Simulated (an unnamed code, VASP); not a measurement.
**Bi2Te2Se: VASP beside the unnamed code**

Wanted: the spread between two codes on one cell, functional and k mesh.

Main program and level: unnamed code; plane waves, with VASP 6.6.1 beside it; single point at r2SCAN.

### 1. Starting point

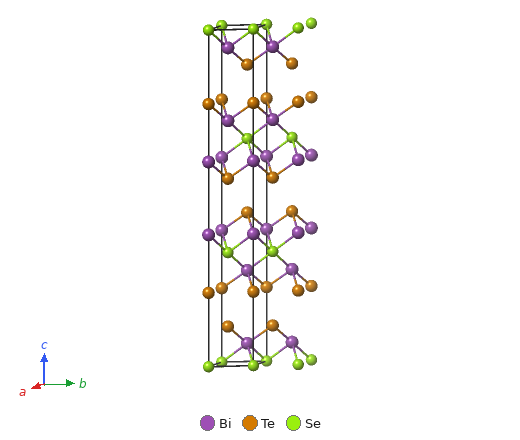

The cell as given, slightly off an axis (bismuth purple, tellurium orange, selenium green). 1×2×1 cells are drawn. This picture shows the conventional cell, with its axes. Bonds to atoms that aren't drawn are left out. Some periodic images of atoms are drawn too.

### 2. The unnamed code: single point, r2SCAN

The unnamed code runs on its default PAW (the set named soft_2) files.

A single point gives forces, pressure and levels at one fixed geometry, so differences don't come from the geometry; what else differs is listed under the comparison.

input.yaml reads:

```yaml
crystal:
  lattice:
    - [2.1609687617, 1.2476358963, 10.5855712543]
    - [-2.1609687617, 1.2476358963, 10.5855712543]
    - [0.0, -2.4952717926, 10.5855712543]
  atoms:
    - { symbol: Bi, position: [0.60827876, 0.60827876, 0.60827876] }
    - { symbol: Bi, position: [0.39172124, 0.39172124, 0.39172124] }
    - { symbol: Te, position: [0.21959513, 0.21959513, 0.21959513] }
    - { symbol: Te, position: [0.78040487, 0.78040487, 0.78040487] }
    - { symbol: Se, position: [0.0, 0.0, 0.0] }
hamiltonian:
  xc: r2scan
  pseudopotentials: { kind: paw }
kpoints:
  mp_grid: { grid: [6, 6, 6] }
scf:
  occupations: { method: tetrahedron }
output:
  forces: true
  stress: true
```

The run is started by

```sh
$ dft run input.yaml --threads 2 --pin off --max-ram 4608MiB --backend cpu --events-out ev --progress --plain --runs-dir out
```

Numbers of over 12 decimals in the logs are rounded to 6 here.

What it wrote:

```text
Warning: output.forces, output.stress, relax.cell or npt_langevin: where a Kohn–Sham band that disperses or a degenerate level is filled in part under the method tetrahedron, the forces or the stress that this run publishes need not agree with its energy (scf.occupations.method in the input reference, under Limitations); prefer a smearing scheme for the forces or the stress
basis.fft_grid_basis auto: the FFT boxes are laid along the combinations [[1, 0, -1], [0, 1, -1], [0, 0, 1]] of the cell's own vectors, 4.322, 4.322 and 10.876 Å long. The dense box has 32×32×80 points. Along the cell's own vectors, as sized, it would have 80×80×80, 6.25 times as many. Of the 12 symmetry operations that the crystal satisfies within crystal.symmetry.tolerance (time reversal apart; of a slab, those tha [...]
band count auto-derived: 48 (N_el = 78.0; filled up to band 39; 47 by the electrons, moments and atoms)
Engine: dft, x86_64-unknown-linux-gnu
Pseudopotentials: kind: paw
Pseudopotential: Bi, paw, valence charge 15, recommended cutoff 500 eV (meta_gga), Bi.paw
Pseudopotential: Te, paw, valence charge 16, recommended cutoff 500 eV (meta_gga), Te.paw
Pseudopotential: Se, paw, valence charge 16, recommended cutoff 500 eV (meta_gga), Se.paw
Functional definition: r2SCAN
  parameter k0 = 0.174
  parameter k1 = 0.065
  parameter a1 = 4.9479
  exchange = r2scan_x(k0 = k0, k1 = k1, a1 = a1)
  correlation = r2scan_c
Crystal: 5 atoms, lattice volume = 171.239 Å³
Basis set: ecut = 500 eV, 4341 PW (Γ), FFT grids on a1−a3, a2−a3, a3, exchange–correlation on 128×128×320 points (64 copies of the dense FFT grid, shifted against one another)
Bands: 48, of which v1, the nominal top of the filled ones, is band 39 counted from 1 (38 counted from 0)
Symmetry: 12 space group operations
Space group: R-3m (ITA 166), of the structure as read, at distance tolerance 5.6e-5 Å
k-points: 32 of 216
Non-local potential: Bi, projectors of the file, l = 0: 2, l = 1: 2, l = 2: 2, l = 3: 2
Non-local potential: Te, projectors of the file, l = 0: 2, l = 1: 2, l = 2: 2, l = 3: 2
Non-local potential: Se, projectors of the file, l = 0: 2, l = 1: 2, l = 2: 3, l = 3: 1
PAW form: soft (Blöchl's): semilocal exchange-correlation on the pseudo side does not see the compensation charge
PAW frozen core: Bi, regenerated for the run's functional (the file was generated under x = pbe(κ = 0.804, μ = 0.219515), c = pbe(β = 0.066725))
PAW frozen core: Te, regenerated for the run's functional (the file was generated under x = pbe(κ = 0.804, μ = 0.219515), c = pbe(β = 0.066725))
PAW frozen core: Se, regenerated for the run's functional (the file was generated under x = pbe(κ = 0.804, μ = 0.219515), c = pbe(β = 0.066725))
PAW one-centre angular grid: Bi, 590 points (default); XC on 160 Gauss nodes
PAW one-centre angular grid: Te, 590 points (default); XC on 160 Gauss nodes
PAW one-centre angular grid: Se, 590 points (default); XC on 160 Gauss nodes
Initial density: superposition of atomic densities (neutral atoms: chi_scale 0, normalization atom), corrected by the library's trained network
Initial wavefunctions: pseudopotential atomic-orbital guess
Functional: x = r2scan, c = r2scan; τ floored in thin density (d = 2e-4 eV/Å³)
SCF iter   1: F=—  HF=-44291.587671 eV  |F-HF|=—  |Δ(HF+E_count)|=         —  Δρ=3.66e-3  dr2=3.22e-2  dr2_τ=8.30e-3  ethr=1.77e-3  ⟨swp⟩=8.0  Hψ=6780  notcnv=0  defer=2
preconditioner: auto → Resta (q_TF=auto, 2.393 Å⁻¹)  ε∞=3.5  [insulator: Δε(μ)=0.726 eV  Ē_g=9.521 eV  n_scr=44 (ndim 8)  ℏωp=15.0 eV  f_vac=0.051  ε∞_Penn≈3.5]
SCF iter   2: F=—  HF=-44291.598596 eV  |F-HF|=—  |Δ(HF+E_count)|=   1.09e-2  Δρ=1.90e-3  dr2=6.40e-3  dr2_τ=2.39e-4  ethr=4.13e-5  ⟨swp⟩=3.0  Hψ=3424  notcnv=0  defer=69
SCF iter   3: F=—  HF=-44291.599527 eV  |F-HF|=—  |Δ(HF+E_count)|=   9.31e-4  Δρ=6.23e-4  dr2=9.07e-4  dr2_τ=3.19e-5  ethr=8.21e-6  ⟨swp⟩=3.7  Hψ=2991  notcnv=0  defer=69
SCF iter   4: F=—  HF=-44291.599670 eV  |F-HF|=—  |Δ(HF+E_count)|=   1.43e-4  Δρ=2.76e-4  dr2=3.55e-4  dr2_τ=3.89e-6  ethr=1.16e-6  ⟨swp⟩=3.0  Hψ=3137  notcnv=0  defer=69
SCF iter   5: F=—  HF=-44291.599684 eV  |F-HF|=—  |Δ(HF+E_count)|=   1.36e-5  Δρ=1.04e-4  dr2=4.89e-5  dr2_τ=3.36e-7  ethr=4.55e-7  ⟨swp⟩=3.0  Hψ=2057  notcnv=0  defer=69
SCF iter   6: F=—  HF=-44291.599727 eV  |F-HF|=—  |Δ(HF+E_count)|=   4.34e-5  Δρ=3.29e-5  dr2=2.89e-6  dr2_τ=4.56e-8  ethr=6.27e-8  ⟨swp⟩=2.8  Hψ=1785  notcnv=0  defer=69
SCF iter   7: F=—  HF=-44291.599729 eV  |F-HF|=—  |Δ(HF+E_count)|=   1.26e-6  Δρ=7.32e-6  dr2=1.09e-7  dr2_τ=5.03e-9  ethr=3.70e-9  ⟨swp⟩=3.0  Hψ=2287  notcnv=0  defer=69
SCF iter   8: F=-44291.599729 eV  HF=-44291.599729 eV  |F-HF|=1.66e-9  |Δ(HF+E_count)|=   5.10e-8  Δρ=1.71e-6  dr2=5.08e-9  dr2_τ=7.20e-11  ethr=1.28e-10  ⟨swp⟩=8.9  Hψ=6998  notcnv=0
SCF 1 converged in 8 iterations: F = -44291.599729 eV  dr2 = 5.08e-9
  greatest PAW one-centre occupation: 1.000 electrons in one spin orbital (limit 2), on the Se atom at site 4 (counted from 0), in its partial waves of l = 2
SCF converged after 8 iterations
Stability not checked: this state was not tested for a lower state beside it, because cold or Methfessel-Paxton smearing, or corrected tetrahedra, fill the levels in a way that the test cannot read (fill_not_monotonic; see scf.lower_state_search)
Free energy (F): -44291.599729 eV
Harris-Foulkes:  -44291.599729 eV  (|F-HF|=1.66e-9)
Internal energy: -44291.599729 eV  (E = F + TS)
E sigma→0 (E₀):  -44291.599729 eV
Fermi energy:    7.822941 eV
--- Per-component energies (eV) ---
  E_band       = -1235.782074
  E_kinetic    = 1077.956779
  E_local      = -9045.562622  (includes V_loc(G=0)·N_el)
  E_nonlocal   = -90.316323
  E_hartree    = 4295.318742
  E_xc         = -610.641005
  E_vxc        = -641.945514  (∫ρ·V_xc dr)
  E_paw        = -32674.365112  (= ΣΔE_a)
  E_vpaw       = -1166.884525  (= ΣTr[D̂ρ^β])
  E_aug_tail   = -0.000835  (compensation charges beyond the density's cutoff)
  E_vtau       = 40.335028  (kinetic-family band-sum trace: ∫τ·v_τ [+ j·A + Jᵃ·Aᵃ] dr)
  E_ewald      = -7244.545389
  E_core_change = 0.556035  (= ΣΔE_core)
  E_smearing   = -0.000000  (= −TS)
  E_closure    = -0.000000  (closes the sum)
  Σ components = -44291.599729   (vs F -44291.599729, Δ=0.00e0)
--- Forces (eV/Å), atoms counted from 1 ---
  atom   1  Bi     0.00000000    -0.00000000    -0.04942031
  atom   2  Bi     0.00000000     0.00000000     0.04942031
  atom   3  Te     0.00000000    -0.00000000     0.03192015
  atom   4  Te     0.00000000     0.00000000    -0.03192015
  atom   5  Se     0.00000000     0.00000000     0.00000000
  max |Σ_I F_I| component: 6.94e-18 eV/Å
--- Stress (GPa, compression-positive) ---
        0.042786       0.000000       0.000000
        0.000000       0.042786       0.000000
        0.000000      -0.000000      -0.013812
  P = ⅓ Tr σ = 0.0239 GPa (0.239 kbar)
--- Band table (eV; the first three rows and the last of 32) ---
  k-point 0: bands = [... 35 lower, 6.7014, 7.1033, 7.1033, 7.8229, 8.5557, 9.3287, 9.3287, 10.2754, ... 5 higher]
  k-point 1: bands = [... 35 lower, 6.7856, 6.9666, 6.9858, 7.2827, 9.3798, 9.8933, 10.0129, 10.5036, ... 5 higher]
  k-point 2: bands = [... 35 lower, 5.7800, 6.6812, 6.9280, 7.2903, 9.2404, 10.0575, 10.4224, 11.1018, ... 5 higher]
  k-point 31: bands = [... 35 lower, 6.7857, 6.9930, 6.9930, 7.3283, 8.8728, 9.4861, 9.4861, 10.1913, ... 5 higher]
```

Run time: 12 s. Hardware: 2 threads of Intel Xeon Platinum 8488C (Sapphire Rapids), shared host; peak memory 0.93 GiB.

The run ends at a pressure of 0.02 GPa, with forces up to 0.049 eV/Å.

### 3. VASP: single point, r2SCAN

The same cell, functional, mesh and smearing now go to VASP, with its own data sets and cutoff.

Lines of VASP's logs that name or quote its potential files are left out.

INCAR reads:

```
SYSTEM = Bi2Te2Se
PREC = Accurate
ENCUT = 400
EDIFF = 1E-06
NELM = 100
ISMEAR = -5
SIGMA = 0.05
LREAL = .FALSE.
ALGO = Normal
METAGGA = R2SCAN
LASPH = .TRUE.
NBANDS = 39
LORBIT = 11
LWAVE = .FALSE.
LCHARG = .FALSE.
KPAR = 4
NEDOS = 2001
```

POSCAR reads:

```
Bi2Te2Se
1.0
    2.1609687617      1.2476358963     10.5855712543
   -2.1609687617      1.2476358963     10.5855712543
    0.0000000000     -2.4952717926     10.5855712543
Bi Te Se
2 2 1
Direct
    0.6082787600      0.6082787600      0.6082787600
    0.3917212400      0.3917212400      0.3917212400
    0.2195951300      0.2195951300      0.2195951300
    0.7804048700      0.7804048700      0.7804048700
    0.0000000000      0.0000000000      0.0000000000
```

KPOINTS reads:

```
Automatic mesh
0
Gamma
6 6 6
0 0 0
```

Potentials, in the order of the species: Bi_d, Te and Se (PBE family, release 64).

The run is started by

```sh
$ mpirun -np 4 vasp_std
```

What it wrote:

```text
[banner, memory and clock lines left out]
running    4 mpi-ranks, on    1 nodes
 distrk:  each k-point on    1 cores,    4 groups
 distr:  one band on    1 cores,    1 groups

 POSCAR found type information on POSCAR BiTeSe
 POSCAR found :  3 types and       5 ions
|                                                                             |
|               ----> ADVICE to this user running VASP <----                  |
|                                                                             |
|     You enforced a specific xc type in the INCAR file but a different       |
|     [... a line on the potential file left out ...]
|     I HOPE YOU KNOW WHAT YOU ARE DOING!                                     |
|                                                                             |

 LDA part: xc-table for (None), standard interpolation
 POSCAR, INCAR and KPOINTS ok, starting setup
 FFT: planning ... GRIDC
 FFT: planning ... GRID_SOFT
 FFT: planning ... GRID
 WAVECAR not read
 entering main loop
       N       E                     dE             d eps       ncg     rms          rms(c)
DAV:   1     0.236285674193E+03    0.23629E+03   -0.19180E+04  2496   0.103E+03
DAV:   2    -0.148917408048E+03   -0.38520E+03   -0.36384E+03  2600   0.298E+02
DAV:   3    -0.192290455132E+03   -0.43373E+02   -0.42072E+02  3100   0.116E+02
DAV:   4    -0.194093588615E+03   -0.18031E+01   -0.17959E+01  3035   0.260E+01
DAV:   5    -0.194169464264E+03   -0.75876E-01   -0.75868E-01  3503   0.493E+00    0.607E+00
DAV:   6    -0.183788293725E+03    0.10381E+02   -0.27096E+00  3071   0.159E+01    0.495E+00
DAV:   7    -0.183827421565E+03   -0.39128E-01   -0.50942E-01  2961   0.285E+00    0.211E+00
DAV:   8    -0.183844420718E+03   -0.16999E-01   -0.31561E-02  2878   0.136E+00    0.812E-01
DAV:   9    -0.183848984135E+03   -0.45634E-02   -0.79016E-03  2936   0.533E-01    0.165E-01
DAV:  10    -0.183849075264E+03   -0.91129E-04   -0.85200E-04  3132   0.199E-01    0.113E-01
DAV:  11    -0.183849207402E+03   -0.13214E-03   -0.65051E-04  2885   0.161E-01    0.532E-02
DAV:  12    -0.183849185232E+03    0.22170E-04   -0.74322E-05  2925   0.654E-02    0.187E-02
DAV:  13    -0.183849187676E+03   -0.24445E-05   -0.29159E-05  3192   0.420E-02    0.407E-03
DAV:  14    -0.183849187372E+03    0.30490E-06   -0.16070E-06  2139   0.889E-03
   1 F= -.18384919E+03 E0= -.18384919E+03  d E =0.000000E+00
```

Hardware: 4 MPI ranks of Intel Xeon 6975P-C (Granite Rapids), shared host.

OUTCAR, selected parts (step 3):

```text
ion  position               nearest neighbor table
   1  0.608  0.608  0.608-   3 3.05   3 3.05   3 3.05   5 3.11   5 3.11   5 3.11
   2  0.392  0.392  0.392-   4 3.05   4 3.05   4 3.05   5 3.11   5 3.11   5 3.11
   3  0.220  0.220  0.220-   1 3.05   1 3.05   1 3.05
   4  0.780  0.780  0.780-   2 3.05   2 3.05   2 3.05
   5  0.000  0.000  0.000-   1 3.11   1 3.11   2 3.11   2 3.11   1 3.11   2 3.11

  LATTYP: Found a trigonal (rhomboedric) cell.
 ALAT       =    10.8756930859
 COS(alpha) =     0.9210389187

 Subroutine GETGRP returns: Found 12 space group operations
 (whereof 12 operations were pure point group operations)

The static configuration has the point symmetry D_3d.

 Found     32 irreducible k-points:

   k-points           NKPTS =     32   k-points in BZ     NKDIM =     32   number of bands    NBANDS=     39

   dimension x,y,z NGX =    72 NGY =   72 NGZ =   72
   dimension x,y,z NGXF=   144 NGYF=  144 NGZF=  144

   ENCUT  =  400.0 eV  29.40 Ry    5.42 a.u.  17.74 17.74 17.74*2*pi/ulx,y,z

   NELECT =      48.0000    total number of electrons

 k-points in reciprocal lattice and weights: Automatic mesh
   0.00000000  0.00000000  0.00000000       0.005
   0.16666667 -0.00000000  0.00000000       0.028
   0.33333333 -0.00000000 -0.00000000       0.028
   0.50000000 -0.00000000  0.00000000       0.014
   0.16666667  0.16666667  0.00000000       0.028
   0.33333333  0.16666667  0.00000000       0.056
   0.50000000  0.16666667  0.00000000       0.056
  -0.33333333  0.16666667  0.00000000       0.056
  -0.16666667  0.16666667  0.00000000       0.028
[...]
-0.33333333  0.50000000  0.33333333       0.028
   0.50000000  0.50000000  0.50000000       0.005

 average (electrostatic) potential at core
       1-113.0000       2-113.0000       3 -94.1077       4 -94.1077       5 -57.3508

 E-fermi :   4.6584

 k-point     1 :       0.0000    0.0000    0.0000
  band No.  band energies     occupation
    ...
     20       3.5181      2.00000
     21       3.5181      2.00000
     22       3.9218      2.00000
     23       3.9218      2.00000
     24       4.6428      2.00000
     25       5.3631      0.00000
     26       6.1486      0.00000
     27       6.1486      0.00000
     28       7.0876      0.00000
     29       7.3569      0.00000
    ...

 k-point     2 :       0.1667   -0.0000    0.0000
  band No.  band energies     occupation
    ...
     20       3.2576      2.00000
     21       3.6094      2.00000
     22       3.7872      2.00000
     23       3.8081      2.00000
     24       4.1033      2.00000
     25       6.1938      0.00000
     26       6.7138      0.00000
     27       6.8236      0.00000
     28       7.3163      0.00000
     29       7.5512      0.00000
    ...

 k-point     3 :       0.3333   -0.0000   -0.0000
  band No.  band energies     occupation
    ...
     20       2.5618      2.00000
     21       2.5955      2.00000
     22       3.5074      2.00000
     23       3.7486      2.00000
     24       4.1092      2.00000
     25       6.0525      0.00000
     26       6.8800      0.00000
     27       7.2407      0.00000
     28       7.9142      0.00000
     29       8.3430      0.00000
    ...

  Total        0.0262058      0.0262058     -0.0163815      0.0000000     -0.0000000      0.0000000
  in kB        0.2451923      0.2451923     -0.1532721      0.0000000     -0.0000000      0.0000000
  external PRESSURE =       0.1123708 kB  Pullay stress =       0.0000000 kB

  energy-cutoff  :      400.00
  volume of cell :      171.24
      direct lattice vectors                 reciprocal lattice vectors
     2.160968762  1.247635896 10.585571254     0.231377708  0.133585982  0.031489404
    -2.160968762  1.247635896 10.585571254    -0.231377708  0.133585982  0.031489404
     0.000000000 -2.495271793 10.585571254     0.000000000 -0.267171964  0.031489404

 POSITION                                       TOTAL-FORCE (eV/Angst)
 -----------------------------------------------------------------------------------
      0.00000      0.00000     19.31693         0.000000      0.000000     -0.036860
      0.00000      0.00000     12.43978         0.000000     -0.000000      0.036860
      0.00000      0.00000      6.97362         0.000000      0.000000      0.012504
      0.00000      0.00000     24.78309         0.000000      0.000000     -0.012504
      0.00000      0.00000      0.00000         0.000000      0.000000      0.000000
 -----------------------------------------------------------------------------------
    total drift:                               -0.000000     -0.000000     -0.000000

  FREE ENERGIE OF THE ION-ELECTRON SYSTEM (eV)
  ---------------------------------------------------
  free  energy   TOTEN  =      -183.8491873715 eV

  energy  without entropy=     -183.8491873715  energy(sigma->0) =     -183.84918737

 total charge
# of ion       s       p       d       tot
------------------------------------------
    1        1.579   1.081   9.943  12.603
    2        1.579   1.081   9.943  12.603
    3        1.399   1.969   0.021   3.389
    4        1.399   1.969   0.021   3.389
    5        1.470   2.360   0.019   3.850
--------------------------------------------------
tot          7.426   8.459  19.948  35.833

[... 3 further parts left out ...]
```

The run ends at a pressure of 0.01 GPa, with forces up to 0.037 eV/Å.

### 4. Comparison

Known differences besides the PAW data sets themselves: VASP keeps PBE cores, the unnamed code makes them for the functional; the data sets hold 78 valence electrons in the unnamed code (default PAW (the set named soft_2) files) and 48 in VASP; the cutoff is 500 eV in the unnamed code and 400 eV in VASP. Total energies have different zeros and are not compared.

Compared:

```csv
quantity,unnamed code,VASP,difference
pressure (GPa),0.02,0.01,+0.01
gap on the k mesh (eV),0.733,0.720,+0.012
```

At this near-relaxed geometry the largest component of a force difference is 19 meV/Å. The unnamed code's pressure holds a Pulay correction of 0.02 GPa; VASP's holds none.

### 5. Further runs

An all-electron run, which needs no data sets, serves as referee.

```csv
run,difference in gap on the k mesh (eV)
as above,0.012
The unnamed code's all-electron LAPW method,0.014
```

The further unnamed-code run took 59 s on 2 threads of Intel Xeon Platinum 8488C (Sapphire Rapids), shared host.

### 6. Results

```
difference in gap on the k mesh (single point, r2SCAN) : 0.012 eV
r.m.s. force difference (single point, r2SCAN)         : 8.4 meV/Å
```

The r.m.s. force difference is 8.4 meV/Å (single point, r2SCAN), within the 12 meV/Å picked in this series as the mark of a large difference. For single point, r2SCAN: no further run halves the difference in gap on the k mesh; only the unnamed code's side was varied. The all-electron run, which needs no data set, lies 0.014 eV from VASP and 0.0018 eV from the unnamed code's PAW result, so it sides with the unnamed code. Differences of this kind measure data sets and numerical settings, not the functional's error against experiment.

[Lines on the potential files, build, host, timing and source positions are cut from VASP's logs without a mark.]

[Logs are printed without paths, hosts, clocks, repeated set-up lines and the standing remarks that a program may print on its own settings, such as how far it seeks lower states.]

[Hosts, paths, dates, database ids (printed as entryN), source tags and the programs' standing remarks are cut or masked in the printed files.]
